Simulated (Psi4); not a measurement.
# CAM-B3LYP/def2-TZVPPD run of NH3 (ammonia)

What is the energy change on altering one bond length of NH3 (ammonia) at CAM-B3LYP/def2-TZVPPD? 

The results are computed with Psi4 1.11.

**Measured values to compare with.**

NIST CCCBDB quotes, for the gas: dipole moment 1.47 D.

How close the calculation comes is told below.

## 1. The system as given

NH3: 4 atoms, total charge 0, spin state singlet. SMILES: `N`. The coordinates come from a PBE0-D4/def2-TZVP relaxation.

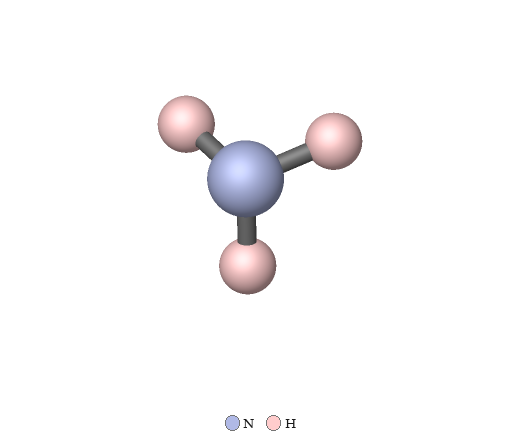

Viewed from a chosen angle; nitrogen light blue, hydrogen pink.

## 2. The energy at CAM-B3LYP/def2-TZVPPD

Input file job.inp:

```
memory 2200 MB

molecule mol {
  0 1
  N     -0.069910     0.249470     0.110930
  H      0.490470    -0.301820     0.749180
  H     -0.887480    -0.301940    -0.118910
  H      0.466920     0.354280    -0.741200
  symmetry c1
  no_reorient
  no_com
}

set globals {
  puream               true
  e_convergence        1e-09
  d_convergence        1e-08
  scf_type             pk
  dft_radial_points    99
  dft_spherical_points 590
}

result, w = energy('cam-b3lyp/def2-TZVPPD', return_wfn=True)
oeprop(w, 'MAYER_INDICES', 'WIBERG_LOWDIN_INDICES', 'MULLIKEN_CHARGES', title='CAM-B3LYP')
```

Launch:

```sh
$ psi4 -i job.inp -o job.out -n 1
```

job.out:

```text
[...]
  Running in c1 symmetry.
[...]
  Nuclear repulsion =   11.949539011427511
[...]
  Multiplicity = 1
[...]
  Nalpha       = 5
  Nbeta        = 5
[...]
    Number of basis functions: 88
[...]
   @RKS iter   1:   -56.35490681169480   -2.53224e-01   8.15871e-03 ADIIS/DIIS
[...]
   @RKS iter   9:   -56.55916753136991   -2.45279e-11   4.98245e-09 DIIS
[...]
    Orbital Energies [Eh]
    ---------------------
    Doubly Occupied:
       1A    -14.368338     2A     -0.934776     3A     -0.532724
       4A     -0.532720     5A     -0.338999
[...]
  @RKS Final Energy:   -56.55916753136991
   => Energetics <=
    Nuclear Repulsion Energy =             11.9495390114275111
    One-Electron Energy =                 -99.6795614377398920
    Two-Electron Energy =                  36.9356676223398637
    DFT Exchange-Correlation Energy =      -5.7648127273973833
    Empirical Dispersion Energy =           0.0000000000000000
    VV10 Nonlocal Energy =                  0.0000000000000000
    Total Energy =                        -56.5591675313699085
[...]
 Multipole Moments:
 ------------------------------------------------------------------------------------
     Multipole            Electronic (a.u.)      Nuclear  (a.u.)        Total (a.u.)
 ------------------------------------------------------------------------------------
 L = 1.  Multiply by 2.5417464519 to convert [e a0] to [Debye]
 Dipole X            :          0.9435987           -0.7926645            0.1509342
 Dipole Y            :         -3.3671846            2.8285610           -0.5386237
 Dipole Z            :         -1.4972662            1.2577639           -0.2395023
 Magnitude           :                                                    0.6084882
[...]
  Mulliken Charges: (a.u.)
   Center  Symbol    Alpha    Beta     Spin     Total
       1     N     3.66955  3.66955  0.00000 -0.33910
       2     H     0.44348  0.44348  0.00000  0.11304
       3     H     0.44348  0.44348  0.00000  0.11303
       4     H     0.44348  0.44348  0.00000  0.11303
   Total alpha =  5.00000, Total beta =  5.00000, Total charge =  0.00000
  Mayer Bond Indices:
[...]
```

Wall time 21 s (1 thread of Intel Xeon at 2.50GHz (Skylake/Cascade Lake), shared host); peak memory 0.96 GiB.

## 3. The distorted shape: energy and forces at CAM-B3LYP/def2-TZVPPD

Input file input.json:

```json
{
  "schema_name": "qcschema_input",
  "schema_version": 1,
  "molecule": {
    "schema_name": "qcschema_molecule",
    "schema_version": 2,
    "symbols": ["N", "H", "H", "H"],
    "geometry": [-0.63938694, 0.37238943, 1.01484529, 0.41957778, -0.66939769, 2.22096299, -2.18437033, -0.66962445, 0.58051064, 0.88235092, 0.66949217, -1.400665],
    "molecular_charge": 0,
    "molecular_multiplicity": 1,
    "fix_symmetry": "c1"
  },
  "driver": "gradient",
  "model": {
    "method": "cam-b3lyp",
    "basis": "def2-TZVPPD"
  },
  "keywords": {
    "reference": "rks",
    "puream": true,
    "e_convergence": 1e-09,
    "d_convergence": 1e-08,
    "scf_type": "pk",
    "dft_radial_points": 99,
    "dft_spherical_points": 590,
    "scf_properties": ["LOWDIN_CHARGES", "MAYER_INDICES", "WIBERG_LOWDIN_INDICES"]
  }
}
```

Launch:

```sh
$ psi4 --qcschema input.json -n 1 --memory 2200MB
```

stdout:

```text
[...]
  Running in c1 symmetry.
[...]
  Nuclear repulsion =   10.594475564594017
[...]
  Multiplicity = 1
[...]
  Nalpha       = 5
  Nbeta        = 5
[...]
    Number of basis functions: 88
[...]
   @RKS iter   1:   -56.21802910926930   -3.08227e-01   8.48627e-03 DIIS/ADIIS
[...]
   @RKS iter  11:   -56.47306944691426   -1.69820e-12   1.90912e-09 DIIS
[...]
    Orbital Energies [Eh]
    ---------------------
    Doubly Occupied:
       1A    -14.403335     2A     -0.905026     3A     -0.535056
       4A     -0.448022     5A     -0.337166
[...]
  @RKS Final Energy:   -56.47306944691426
   => Energetics <=
    Nuclear Repulsion Energy =             10.5944755645940170
    One-Electron Energy =                 -97.0271878677092872
    Two-Electron Energy =                  35.6142939432022061
    DFT Exchange-Correlation Energy =      -5.6546510870011994
    Empirical Dispersion Energy =           0.0000000000000000
    VV10 Nonlocal Energy =                  0.0000000000000000
    Total Energy =                        -56.4730694469142591
[...]
 Multipole Moments:
 ------------------------------------------------------------------------------------
     Multipole            Electronic (a.u.)      Nuclear  (a.u.)        Total (a.u.)
 ------------------------------------------------------------------------------------
 L = 1.  Multiply by 2.5417464519 to convert [e a0] to [Debye]
 Dipole X            :         -0.2926712            0.4226627            0.1299915
 Dipole Y            :          0.2108770           -0.7291268           -0.5182498
 Dipole Z            :          0.4645222           -0.6707823           -0.2062601
 Magnitude           :                                                    0.5727337
[...]
  -Total Gradient:
     Atom            X                  Y                   Z
    ------   -----------------  -----------------  -----------------
       1       -0.048018772483    -0.025260197257     0.076216744807
       2       -0.007493367739     0.002853081032     0.006952685296
       3       -0.003033357747     0.002855796581     0.009762289845
       4        0.058545417143     0.019551390948    -0.092931591637
[...]
```

The result, in JSON:

```text
{
 "driver": "gradient",
 "model": {
  "method": "cam-b3lyp",
  "basis": "def2-TZVPPD"
 },
 "success": true,
 "return_result": [-0.0480187724833224, -0.025260197256824934, 0.0762167448067297, -0.007493367739485515, 0.002853081032108448, 0.006952685295584432, -0.0030333577469829343, 0.002855796581351877, 0.00976228984524704, 0.05854541714334022, 0.01955139094840628, -0.09293159163656342],
 "properties": {
  "calcinfo_nbasis": 88,
  "calcinfo_nmo": 88,
  "calcinfo_nalpha": 5,
  "calcinfo_nbeta": 5,
  "calcinfo_natom": 4,
  "nuclear_repulsion_energy": 10.594475564594017,
  "return_energy": -56.47306944691426,
  "return_gradient": [-0.0480187724833224, -0.025260197256824934, 0.0762167448067297, -0.007493367739485515, 0.002853081032108448, 0.006952685295584432, -0.0030333577469829343, 0.002855796581351877, 0.00976228984524704, 0.05854541714334022, 0.01955139094840628, -0.09293159163656342],
  "scf_one_electron_energy": -97.02718786770929,
  "scf_two_electron_energy": 35.614293943202206,
  "scf_xc_energy": -5.6546510870011994,
  "scf_dipole_moment": [0.12999146097608494, -0.5182498156047182, -0.2062600646145576],
  "scf_total_energy": -56.47306944691426,
  "scf_total_gradient": [-0.0480187724833224, -0.025260197256824934, 0.0762167448067297, -0.007493367739485515, 0.002853081032108448, 0.006952685295584432, -0.0030333577469829343, 0.002855796581351877, 0.00976228984524704, 0.05854541714334022, 0.01955139094840628, -0.09293159163656342],
  "scf_iterations": 11
 }
}
```

Run time: 38 s. Hardware: 1 thread of Intel Xeon at 2.50GHz (Skylake/Cascade Lake), shared host; peak memory 0.96 GiB.

## 4. Summary of results

Level: CAM-B3LYP/def2-TZVPPD.

| quantity | value |
| --- | --- |
| first shape: total energy | -56.55917 Eh |
| first shape: dipole moment | 1.55 D |
| first shape: HOMO energy | -9.22 eV |
| first shape: LUMO energy | 0.90 eV |
| first shape: HOMO–LUMO gap | 10.13 eV |
| distorted shape: total energy | -56.47307 Eh |
| distorted shape: dipole moment | 1.46 D |
| distorted shape: HOMO energy | -9.17 eV |
| distorted shape: LUMO energy | -0.25 eV |
| distorted shape: HOMO–LUMO gap | 8.93 eV |
| distorted shape: largest force on an atom | 5.737 eV/Å |
| energy change with the N1–H4 bond stretched from 1.013 to 1.519 Å | 2.343 eV |

**Reading.** With the N1–H4 bond stretched from 1.013 to 1.519 Å the energy rises by 2.34 eV (54 kcal/mol). The first shape isn't relaxed at this level, so the change isn't measured from a minimum. Mulliken charges (first shape) run from -0.34 on N1 to +0.11 on H2; in a basis this large or diffuse they mean little. Experiment gives 1.47 D for the dipole moment (NIST CCCBDB), so the computed value is 0.08 D (5 %) too high.
